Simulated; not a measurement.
# Ta₂Si seen along its three axes

Ta₂Si in the tetragonal space group I4/mcm; a = 6.137 Å and c = 5.040 Å. This is the relaxed structure, by PBEsol.

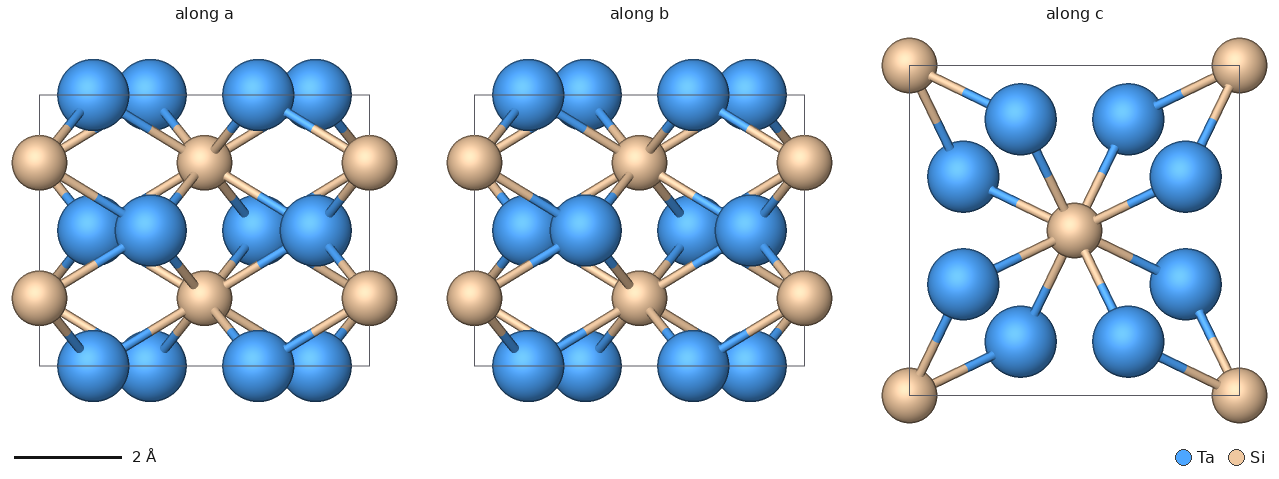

Down c the outline of the cell is a square, 6.14 Å on a side. The other two views show the cell's height c = 5.04 Å.

Atoms that lie behind one another merge in such a view: the 22 balls drawn show at 18 places down a, 18 places down b and 13 places down c.

The run says nothing on whether this crystal structure is the stable one.

The run (cell relaxation, PBEsol, Ta2Si, 6 atoms, k-mesh 10×10×10, cutoff 420 eV) took 87 s on 1 thread of Arm Neoverse V1, shared host.
